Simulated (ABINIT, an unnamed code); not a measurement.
# Ag (Silver): electron-phonon coupling, part 3 of 6

How strong is the electron-phonon coupling in Ag (Silver)?

ABINIT 10.8.3; DFT PBE, scalar-relativistic, plane waves, PseudoDojo norm-conserving pseudopotentials.

So far. Step 3 (Relaxing the cell and atoms): The volume changes by +4.8 % in this run and stands +4.8 % from the first cell. Step 4 (Self-consistent run for the response): The cell stands at -1.8 GPa: the relaxation ran with a smoothed and higher cutoff, and the difference is a stress of the finite basis. The relaxed cell has a = 4.150 Å (conventional setting).

**6. Linear response on the mesh**

Linear response treats each wavevector of the 4×4×4 mesh in the unit cell; the first-order potentials are kept for the electron-phonon matrix elements.

Input file dfpt_q.abi:

```
ndtset 7

# wavevectors
qpt1 0.25 0.0 0.0
qpt2 0.5 0.0 0.0
qpt3 0.25 0.25 0.0
qpt4 0.5 0.25 0.0
qpt5 -0.25 0.25 0.0
qpt6 0.5 0.5 0.0
qpt7 -0.25 0.5 0.25

# displacements
getwfk_filepath "gso_WFK"
getwfq_filepath "gso_WFK"
kptopt 3
nqpt 1
rfphon 1
rfatpol 1 1
rfdir 1 1 1
tolvrs 1.0d-10
prtwf 0
prtpot 1

# basis, mesh and filling
ecut 37.0
ngkpt 12 12 12
nshiftk 1
shiftk 0.0 0.0 0.0
istwfk *1
occopt 7
tsmear 0.01
nband 16
nstep 100
diemac 1000000.0
prtebands 0
prtgsr 0

# cell and atoms
acell 5.544751474 5.544751474 5.544751474
rprim 
    0.0 0.7071067812 0.7071067812
    0.7071067812 0.0 0.7071067812
    0.7071067812 0.7071067812 0.0
ntypat 1
znucl 47
natom 1
typat 1
xred 
    0.0 0.0 0.0
pp_dirpath "./pseudo"
pseudos "Ag.upf"
```

Command:

```sh
OMP_NUM_THREADS=1 mpirun -n 8 abinit dfpt_q.abi > dfpt_q.log
```

Numbers of over 12 decimals in the logs are rounded to 6 here.

dfpt_q.abo, the main output file:

```text
[banners, grids, parts of the stress and lines that vanish by symmetry left out]
- input  file    -> dfpt_q.abi
- output file    -> dfpt_q.abo
- root for input  files -> dfpt_qi
[...]
DATASET    1 : space group Fm -3 m (#225); Bravais cF (face-center cubic)
[...]
nfft =       32768          nkpt =        1728
[...]
DATASET    2 : space group Fm -3 m (#225); Bravais cF (face-center cubic)
[...]
nfft =       32768          nkpt =        1728
[...]
DATASET    3 : space group Fm -3 m (#225); Bravais cF (face-center cubic)
[...]
nfft =       32768          nkpt =        1728
[...]
DATASET    4 : space group Fm -3 m (#225); Bravais cF (face-center cubic)
[...]
nfft =       32768          nkpt =        1728
[...]
DATASET    5 : space group Fm -3 m (#225); Bravais cF (face-center cubic)
[...]
nfft =       32768          nkpt =        1728
[...]
DATASET    6 : space group Fm -3 m (#225); Bravais cF (face-center cubic)
[...]
nfft =       32768          nkpt =        1728
[...]
DATASET    7 : space group Fm -3 m (#225); Bravais cF (face-center cubic)
[...]
nfft =       32768          nkpt =        1728
[...]
== DATASET  1 ==================================================================
[...]
cutoff_energies: {ecut:  37.0, pawecutdg:  -1.0, }
[...]
Perturbation : displacement of atom   1   along direction   1
[...]
-ETOT  1   1.979413     -7.238E+03 3.000E+01 2.954E+02
 ETOT  2   1.218282     -7.611E-01 9.041E-03 1.062E+03
 ETOT  3   1.180291     -3.799E-02 1.239E-04 3.289E+01
 ETOT  4   1.178012     -2.279E-03 3.758E-06 2.820E+01
 ETOT  5   1.175661     -2.351E-03 7.852E-07 7.258E-02
[...]
At SCF step   12       vres2   =  2.54E-11 < tolvrs=  1.00E-10 =>converged.
[...]
Perturbation : displacement of atom   1   along direction   2
[...]
-ETOT  1   1.185964     -6.521E+03 3.201E+01 4.414E+02
[...]
At SCF step   10       vres2   =  5.43E-12 < tolvrs=  1.00E-10 =>converged.
[...]
Phonon wavevector (reduced coordinates) :  0.25000  0.00000  0.00000
 Phonon energies in Hartree :
[...]
Phonon frequencies in cm-1    :
-  4.806503E+01  4.806503E+01  1.135583E+02
[...]
== DATASET  2 ==================================================================
[...]
cutoff_energies: {ecut:  37.0, pawecutdg:  -1.0, }
[...]
Perturbation : displacement of atom   1   along direction   1
[...]
-ETOT  1   3.069039     -7.211E+03 5.038E+00 2.168E+02
[...]
At SCF step   11       vres2   =  1.08E-11 < tolvrs=  1.00E-10 =>converged.
[...]
Perturbation : displacement of atom   1   along direction   2
[...]
-ETOT  1   1.512369     -6.547E+03 3.198E+01 4.414E+02
[...]
At SCF step    9       vres2   =  2.62E-11 < tolvrs=  1.00E-10 =>converged.
[...]
Phonon wavevector (reduced coordinates) :  0.50000  0.00000  0.00000
 Phonon energies in Hartree :
[...]
Phonon frequencies in cm-1    :
-  7.013007E+01  7.013007E+01  1.583603E+02
[...]
== DATASET  3 ==================================================================
[...]
cutoff_energies: {ecut:  37.0, pawecutdg:  -1.0, }
[...]
Perturbation : displacement of atom   1   along direction   1
[...]
-ETOT  1   2.029995     -7.027E+03 3.015E+01 9.297E+02
[...]
Phonon wavevector (reduced coordinates) :  0.25000  0.25000  0.00000
 Phonon energies in Hartree :
[...]
Phonon frequencies in cm-1    :
-  7.331377E+01  7.331377E+01  1.154353E+02
[...]
== DATASET  4 ==================================================================
[...]
cutoff_energies: {ecut:  37.0, pawecutdg:  -1.0, }
[...]
Perturbation : displacement of atom   1   along direction   1
[...]
-ETOT  1   2.971494     -7.108E+03 5.202E+00 1.733E+02
[...]
Perturbation : displacement of atom   1   along direction   2
[...]
-ETOT  1   2.151231     -6.767E+03 5.523E+00 3.023E+02
[...]
Perturbation : displacement of atom   1   along direction   3
[...]
-ETOT  1   1.857799     -6.612E+03 3.205E+01 4.700E+02
[...]
Phonon wavevector (reduced coordinates) :  0.50000  0.25000  0.00000
 Phonon energies in Hartree :
[...]
Phonon frequencies in cm-1    :
-  8.766352E+01  1.012420E+02  1.446233E+02
[...]
== DATASET  5 ==================================================================
[...]
cutoff_energies: {ecut:  37.0, pawecutdg:  -1.0, }
[...]
Perturbation : displacement of atom   1   along direction   1
[...]
-ETOT  1   2.191514     -6.848E+03 2.998E+01 2.688E+02
[...]
Perturbation : displacement of atom   1   along direction   3
[...]
-ETOT  1   1.495559     -6.549E+03 3.205E+01 4.464E+02
[...]
Phonon wavevector (reduced coordinates) : -0.25000  0.25000  0.00000
 Phonon energies in Hartree :
[...]
Phonon frequencies in cm-1    :
-  6.867586E+01  1.030480E+02  1.353695E+02
[...]
== DATASET  6 ==================================================================
[...]
cutoff_energies: {ecut:  37.0, pawecutdg:  -1.0, }
[...]
Perturbation : displacement of atom   1   along direction   1
[...]
-ETOT  1   2.977302     -6.978E+03 2.932E+01 2.464E+02
[...]
Phonon wavevector (reduced coordinates) :  0.50000  0.50000  0.00000
 Phonon energies in Hartree :
[...]
Phonon frequencies in cm-1    :
-  1.043048E+02  1.043048E+02  1.550011E+02
[...]
== DATASET  7 ==================================================================
[...]
cutoff_energies: {ecut:  37.0, pawecutdg:  -1.0, }
[...]
Perturbation : displacement of atom   1   along direction   1
[...]
-ETOT  1   2.430652     -6.842E+03 3.000E+01 2.117E+02
[...]
At SCF step   12       vres2   =  2.83E-13 < tolvrs=  1.00E-10 =>converged.
[...]
Perturbation : displacement of atom   1   along direction   2
[...]
-ETOT  1   2.814714     -6.951E+03 5.496E+00 1.240E+02
[...]
ETOT  9   2.069059      3.729E-11 3.818E-14 1.498E-10
 ETOT 10   2.069059      3.274E-11 6.720E-16 5.366E-12
 At SCF step   10       vres2   =  5.37E-12 < tolvrs=  1.00E-10 =>converged.
[...]
Phonon wavevector (reduced coordinates) : -0.25000  0.50000  0.25000
 Phonon energies in Hartree :
[...]
Phonon frequencies in cm-1    :
-  9.899093E+01  1.283936E+02  1.283936E+02
[...]
fcart7     0.0000000000E+00  0.0000000000E+00  0.0000000000E+00
       
================================================================================
```

This step gave:

| Property | Result |
| --- | --- |
| lowest mode on the q mesh (acoustic ones at the zone centre apart) | 48.07 cm⁻¹ |

Frequencies (cm⁻¹) before the sum rule at the irreducible wavevectors but Γ, which is solved apart; negative means imaginary. Frequencies by wavevector:

| q (fractions) | star | mode 1 | mode 2 | mode 3 |
| --- | --- | --- | --- | --- |
| 0.25 0 0 | 8 | 48.07 | 48.07 | 113.6 |
| 0.5 0 0 | 4 | 70.13 | 70.13 | 158.4 |
| 0.25 0.25 0 | 6 | 73.31 | 73.31 | 115.4 |
| 0.5 0.25 0 | 24 | 87.66 | 101.2 | 144.6 |
| -0.25 0.25 0 | 12 | 68.68 | 103 | 135.4 |
| 0.5 0.5 0 | 3 | 104.3 | 104.3 | 155 |
| -0.25 0.5 0.25 | 6 | 98.99 | 128.4 | 128.4 |

**7. Dispersion**

anaddb transforms the dynamical matrices to force constants and back along the path; points of the mesh come back as solved, but for the sum rule and, in polar crystals, the LO-TO term at Γ; the rest is interpolation.

Input file anaddb.abi:

```
ddb_filepath "all_DDB"
output_file "anaddb.abo"
outdata_prefix "anaddb"
ifcflag 1
ngqpt 4 4 4
nqshft 1
q1shft 0.0 0.0 0.0
asr 1
chneut 0
dipdip 0
dipquad 0
quadquad 0
enunit 0
eivec 0
nph1l 62
qph1l 
    0.0 0.0 0.0 1.0
    0.05 0.0 0.05 1.0
    0.1 0.0 0.1 1.0
    0.15 0.0 0.15 1.0
    0.2 0.0 0.2 1.0
    0.25 0.0 0.25 1.0
    0.3 0.0 0.3 1.0
    0.35 0.0 0.35 1.0
    0.4 0.0 0.4 1.0
    0.45 0.0 0.45 1.0
    0.5 0.0 0.5 1.0
    0.5125 0.025 0.5125 1.0
    0.525 0.05 0.525 1.0
    0.5375 0.075 0.5375 1.0
    0.55 0.1 0.55 1.0
    0.5625 0.125 0.5625 1.0
    0.575 0.15 0.575 1.0
    0.5875 0.175 0.5875 1.0
    0.6 0.2 0.6 1.0
    0.6125 0.225 0.6125 1.0
    0.625 0.25 0.625 1.0
    0.375 0.375 0.75 1.0
    0.3375 0.3375 0.675 1.0
    0.3 0.3 0.6 1.0
    0.2625 0.2625 0.525 1.0
    0.225 0.225 0.45 1.0
    0.1875 0.1875 0.375 1.0
    0.15 0.15 0.3 1.0
    0.1125 0.1125 0.225 1.0
    0.075 0.075 0.15 1.0
    0.0375 0.0375 0.075 1.0
    0.0 0.0 0.0 1.0
    0.05 0.05 0.05 1.0
    0.1 0.1 0.1 1.0
    0.15 0.15 0.15 1.0
    0.2 0.2 0.2 1.0
    0.25 0.25 0.25 1.0
    0.3 0.3 0.3 1.0
    0.35 0.35 0.35 1.0
    0.4 0.4 0.4 1.0
    0.45 0.45 0.45 1.0
    0.5 0.5 0.5 1.0
    0.5 0.475 0.525 1.0
    0.5 0.45 0.55 1.0
    0.5 0.425 0.575 1.0
    0.5 0.4 0.6 1.0
    0.5 0.375 0.625 1.0
    0.5 0.35 0.65 1.0
    0.5 0.325 0.675 1.0
    0.5 0.3 0.7 1.0
    0.5 0.275 0.725 1.0
    0.5 0.25 0.75 1.0
    0.5 0.225 0.725 1.0
    0.5 0.2 0.7 1.0
    0.5 0.175 0.675 1.0
    0.5 0.15 0.65 1.0
    0.5 0.125 0.625 1.0
    0.5 0.1 0.6 1.0
    0.5 0.075 0.575 1.0
    0.5 0.05 0.55 1.0
    0.5 0.025 0.525 1.0
    0.5 0.0 0.5 1.0
```

Input file mrgddb.in:

```
all_DDB
merged
8
dfpt_gammao_DDB
dfpt_qo_DS1_DDB
dfpt_qo_DS2_DDB
dfpt_qo_DS3_DDB
dfpt_qo_DS4_DDB
dfpt_qo_DS5_DDB
dfpt_qo_DS6_DDB
dfpt_qo_DS7_DDB
```

Command:

```sh
mrgddb < mrgddb.in > mrgddb.log
OMP_NUM_THREADS=1 anaddb anaddb.abi > anaddb.log
```

anaddb.abo, the main output file:

```text
[banners, grids, parts of the stress and lines that vanish by symmetry left out]
-outvars_anaddb: echo values of input variables ----------------------

 Flags :
[...]
Phonon wavevector (reduced coordinates) :  0.00000  0.00000  0.00000
 Phonon energies in Hartree :
[...]
Phonon frequencies in cm-1    :
-  0.000000E+00  0.000000E+00  0.000000E+00
[...]
Phonon wavevector (reduced coordinates) :  0.05000  0.00000  0.05000
 Phonon energies in Hartree :
[...]
Phonon frequencies in cm-1    :
-  1.541201E+01  1.541201E+01  2.603685E+01
[...]
Phonon wavevector (reduced coordinates) :  0.10000  0.00000  0.10000
 Phonon energies in Hartree :
[...]
Phonon frequencies in cm-1    :
-  3.086789E+01  3.086789E+01  5.142466E+01
[...]
Phonon wavevector (reduced coordinates) :  0.15000  0.00000  0.15000
 Phonon energies in Hartree :
[...]
Phonon frequencies in cm-1    :
-  4.609739E+01  4.609739E+01  7.537608E+01
[...]
Phonon wavevector (reduced coordinates) :  0.20000  0.00000  0.20000
 Phonon energies in Hartree :
[...]
Phonon frequencies in cm-1    :
-  6.049610E+01  6.049610E+01  9.699453E+01
  Phonon wavevector (reduced coordinates) :  0.25000  0.00000  0.25000
 Phonon energies in Hartree :
[...]
Phonon frequencies in cm-1    :
-  7.337856E+01  7.337856E+01  1.154764E+02
  Phonon wavevector (reduced coordinates) :  0.30000  0.00000  0.30000
 Phonon energies in Hartree :
[...]
Phonon frequencies in cm-1    :
-  8.424912E+01  8.424912E+01  1.303360E+02
  Phonon wavevector (reduced coordinates) :  0.35000  0.00000  0.35000
 Phonon energies in Hartree :
[...]
Phonon frequencies in cm-1    :
-  9.287724E+01  9.287724E+01  1.414871E+02
  Phonon wavevector (reduced coordinates) :  0.40000  0.00000  0.40000
 Phonon energies in Hartree :
[...]
Phonon frequencies in cm-1    :
-  9.917389E+01  9.917389E+01  1.491357E+02
  Phonon wavevector (reduced coordinates) :  0.45000  0.00000  0.45000
 Phonon energies in Hartree :
[...]
Phonon frequencies in cm-1    :
-  1.030407E+02  1.030407E+02  1.535771E+02
  Phonon wavevector (reduced coordinates) :  0.50000  0.00000  0.50000
 Phonon energies in Hartree :
[...]
Phonon frequencies in cm-1    :
-  1.043503E+02  1.043503E+02  1.550318E+02
  Phonon wavevector (reduced coordinates) :  0.51250  0.02500  0.51250
 Phonon energies in Hartree :
[...]
Phonon frequencies in cm-1    :
-  1.042306E+02  1.045196E+02  1.548631E+02
  Phonon wavevector (reduced coordinates) :  0.52500  0.05000  0.52500
 Phonon energies in Hartree :
[...]
Phonon frequencies in cm-1    :
-  1.038730E+02  1.050266E+02  1.543591E+02
  Phonon wavevector (reduced coordinates) :  0.53750  0.07500  0.53750
 Phonon energies in Hartree :
[...]
Phonon frequencies in cm-1    :
-  1.032825E+02  1.058687E+02  1.535255E+02
[...]
Phonon wavevector (reduced coordinates) :  0.50000  0.17500  0.67500
 Phonon energies in Hartree :
[...]
Phonon frequencies in cm-1    :
-  1.000497E+02  1.167791E+02  1.403832E+02
  Phonon wavevector (reduced coordinates) :  0.50000  0.15000  0.65000
 Phonon energies in Hartree :
[...]
Phonon frequencies in cm-1    :
-  1.007588E+02  1.134952E+02  1.439340E+02
  Phonon wavevector (reduced coordinates) :  0.50000  0.12500  0.62500
 Phonon energies in Hartree :
[...]
Phonon frequencies in cm-1    :
-  1.015684E+02  1.106691E+02  1.471164E+02
  Phonon wavevector (reduced coordinates) :  0.50000  0.10000  0.60000
 Phonon energies in Hartree :
[...]
Phonon frequencies in cm-1    :
-  1.024020E+02  1.083554E+02  1.498507E+02
  Phonon wavevector (reduced coordinates) :  0.50000  0.07500  0.57500
 Phonon energies in Hartree :
[...]
Phonon frequencies in cm-1    :
-  1.031742E+02  1.065767E+02  1.520645E+02
  Phonon wavevector (reduced coordinates) :  0.50000  0.05000  0.55000
 Phonon energies in Hartree :
[...]
Phonon frequencies in cm-1    :
-  1.038004E+02  1.053288E+02  1.536955E+02
  Phonon wavevector (reduced coordinates) :  0.50000  0.02500  0.52500
 Phonon energies in Hartree :
[...]
Phonon frequencies in cm-1    :
-  1.042086E+02  1.045930E+02  1.546950E+02
  Phonon wavevector (reduced coordinates) :  0.50000  0.00000  0.50000
 Phonon energies in Hartree :
[...]
Phonon frequencies in cm-1    :
-  1.043503E+02  1.043503E+02  1.550318E+02
-
```

This step gave:

| Item | Value |
| --- | --- |
| lowest frequency on the path | 0 cm⁻¹ |

Anaddb. Phonon branches along the path, in cm⁻¹:

| point | branch 1 | branch 2 | branch 3 |
| --- | --- | --- | --- |
| Γ | 0 | 0 | 0 |
| X | 104 | 104 | 155 |
| U | 94 | 120 | 140 |
| jump to K | 94 | 120 | 140 |
| Γ | 0 | 0 | 0 |
| L | 70 | 70 | 158 |
| W | 99 | 128 | 128 |
| X | 104 | 104 | 155 |

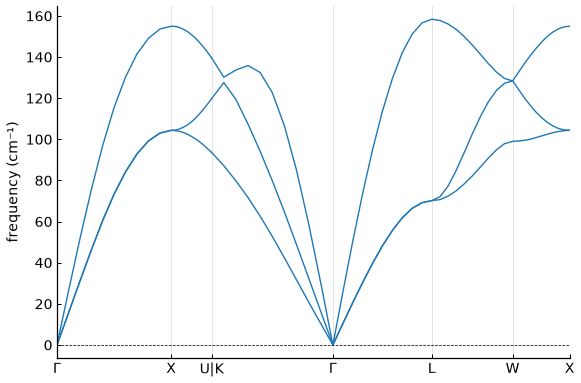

Phonon branches along the path.

All branches are real along the path.

**8. Sums over the zone**

Sums over the zone need many more wavevectors than were solved, so the interpolation is sampled on a dense mesh.

Input file anaddb.abi:

```
ddb_filepath "all_DDB"
output_file "anaddb.abo"
outdata_prefix "anaddb"
ifcflag 1
ngqpt 4 4 4
nqshft 1
q1shft 0.0 0.0 0.0
asr 1
chneut 0
dipdip 0
dipquad 0
quadquad 0
prtdos 2
ng2qpt 19 19 19
dosdeltae 4.5563e-06
ntemper 11
temperinc 100.0
tempermin 0.0
```

Command:

```sh
OMP_NUM_THREADS=1 anaddb anaddb.abi > anaddb.log
```

anaddb.abo, the main output file:

```text
[banners, grids, parts of the stress and lines that vanish by symmetry left out]
-outvars_anaddb: echo values of input variables ----------------------

 Flags :
     ifcflag         1
 Miscellaneous information :
         asr         1
      chneut         0
 Interatomic Force Constants Inputs :
      dipdip         0
     dipquad         0
    quadquad         0
      ifcana         0
      ifcout         0
 Description of grid 1 :
        brav         1
       ngqpt         4         4         4
      nqshft         1
      q1shft
                     0.00000000E+00  0.00000000E+00  0.00000000E+00
 Phonon DOS information :
   dosdeltae  4.55630000E-06
    dossmear  4.55633525E-06
 Description of grid 2 (Fourier interp. or BZ sampling):
      ng2qpt        19        19        19
      ngrids         4
      q2shft         0.00000000E+00  0.00000000E+00  0.00000000E+00

================================================================================

 read the DDB information and perform some checks

  ==== Info on the Cryst% object ====
 Real(R)+Recip(G) space primitive vectors, cartesian coordinates (Bohr,Bohr^-1):
 R(1)=  0.0000000  3.9207314  3.9207314  G(1)= -0.1275272  0.1275272  0.1275272
 R(2)=  3.9207314  0.0000000  3.9207314  G(2)=  0.1275272 -0.1275272  0.1275272
 R(3)=  3.9207314  3.9207314  0.0000000  G(3)=  0.1275272  0.1275272 -0.1275272
 Unit cell volume ucvol=  1.2054002E+02 bohr^3
 Angles (23,13,12)=  6.00000000E+01  6.00000000E+01  6.00000000E+01 degrees
 Time-reversal symmetry is present
 Reduced atomic positions [iatom, xred, symbol]:
    1)    0.0000000  0.0000000  0.0000000  Ag

 DDB file with 8 blocks has been read.

================================================================================

 Calculation of the interatomic forces

       Homogeneous q point set in the B.Z.
 Grid q points  :       64
  1)   0.00000000E+00  0.00000000E+00  0.00000000E+00
  2)   2.50000000E-01  0.00000000E+00  0.00000000E+00
  3)   5.00000000E-01  0.00000000E+00  0.00000000E+00
  4)  -2.50000000E-01  0.00000000E+00  0.00000000E+00
  5)   0.00000000E+00  2.50000000E-01  0.00000000E+00
  6)   2.50000000E-01  2.50000000E-01  0.00000000E+00
  7)   5.00000000E-01  2.50000000E-01  0.00000000E+00
  8)  -2.50000000E-01  2.50000000E-01  0.00000000E+00
  9)   0.00000000E+00  5.00000000E-01  0.00000000E+00
 10)   2.50000000E-01  5.00000000E-01  0.00000000E+00
 11)   5.00000000E-01  5.00000000E-01  0.00000000E+00
 12)  -2.50000000E-01  5.00000000E-01  0.00000000E+00
 13)   0.00000000E+00 -2.50000000E-01  0.00000000E+00
 14)   2.50000000E-01 -2.50000000E-01  0.00000000E+00
[...]
58)   2.50000000E-01  5.00000000E-01 -2.50000000E-01
 59)   5.00000000E-01  5.00000000E-01 -2.50000000E-01
 60)  -2.50000000E-01  5.00000000E-01 -2.50000000E-01
 61)   0.00000000E+00 -2.50000000E-01 -2.50000000E-01
 62)   2.50000000E-01 -2.50000000E-01 -2.50000000E-01
 63)   5.00000000E-01 -2.50000000E-01 -2.50000000E-01
 64)  -2.50000000E-01 -2.50000000E-01 -2.50000000E-01

 The interatomic forces have been obtained

================================================================================

 Calculation of phonon density of states

 Average speed of sound partial sums:     0.9894052682E-03 (at units)
-                                   =           2.1645 [km/s]

 Debye frequency from partial sums:     0.7806939160E-03 (Ha)
-                                 =     0.5136719206E+01 (THz)
-Debye temperature from partial sums:     0.2465236407E+03 (K)

 Average speed of sound:     0.9592617713E-03 (at units)
-                      =           2.0986 [km/s]

 Debye frequency from DOS:     0.7569090774E-03 (Ha)
-                        =     0.4980222486E+01 (THz)
-Debye temperature from DOS:     0.2390129827E+03 (K)

-
```

Hardware: 1 thread.

Read from the output:

```
share of modes beyond 3i cm⁻¹ on the dense interpolated mesh : 0
zero-point energy per atom                                   : 18.83 meV
heat capacity at 300 K                                       : 24.42 J/(mol atoms K)
vibrational entropy at 300 K                                 : 44.60 J/(mol atoms K)
```

The phonon density of states has structure finer than the step of the table below, so its rows give means over 20 cm⁻¹, whole bins alone (the curve runs from -30 to 188 cm⁻¹). Peaks (cm⁻¹: height): 97.0: 0.0410, 144.0: 0.0548.

Tetrahedra. The phonon density of states by wavenumber; means over each step:

| wavenumber (cm⁻¹) | phonon density of states (1/cm⁻¹/cell) |
| --- | --- |
| -20 | 0 |
| 0 | 2.2e-5 |
| 20 | 0.00128 |
| 40 | 0.00545 |
| 60 | 0.0162 |
| 80 | 0.0370 |
| 100 | 0.0330 |
| 120 | 0.0170 |
| 140 | 0.0361 |
| 160 | 0.00402 |

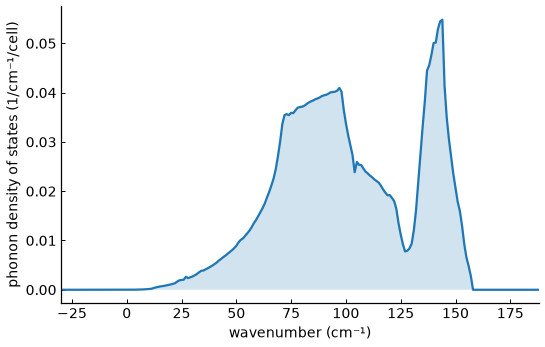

Phonon density of states, plotted against wavenumber.

Harmonic thermodynamic functions per atom, summed over the density of states scaled to three modes an atom; melting is ignored. Thermodynamic functions:

| T (K) | F_vib (meV/atom) | S (J/mol-atom/K) | C_V (J/mol-atom/K) |
| --- | --- | --- | --- |
| 0 | 18.83 | 0 | 0 |
| 50 | 17.69 | 7.141 | 13.13 |
| 100 | 10.74 | 19.18 | 20.76 |
| 200 | -17.99 | 34.81 | 23.78 |
| 300 | -59.47 | 44.6 | 24.42 |
| 400 | -109.5 | 51.66 | 24.64 |
| 500 | -166 | 57.17 | 24.75 |
| 600 | -227.7 | 61.69 | 24.81 |
| 700 | -293.7 | 65.52 | 24.84 |
| 800 | -363.3 | 68.84 | 24.87 |
| 900 | -436.2 | 71.77 | 24.88 |
| 1000 | -512 | 74.39 | 24.89 |

At 300 K the heat capacity has reached 98 % of the Dulong-Petit value.

(Continued in part 4 of 6.)

[Host names and launcher messages were left out of these logs when they were recorded.]

[Logs are printed without paths, hosts, clocks, repeated set-up lines and the standing remarks that a program may print on its own settings, such as how far it seeks lower states.]

[Hosts, paths, dates, database ids (printed as entryN), source tags and the programs' standing remarks are cut or masked in the printed files.]
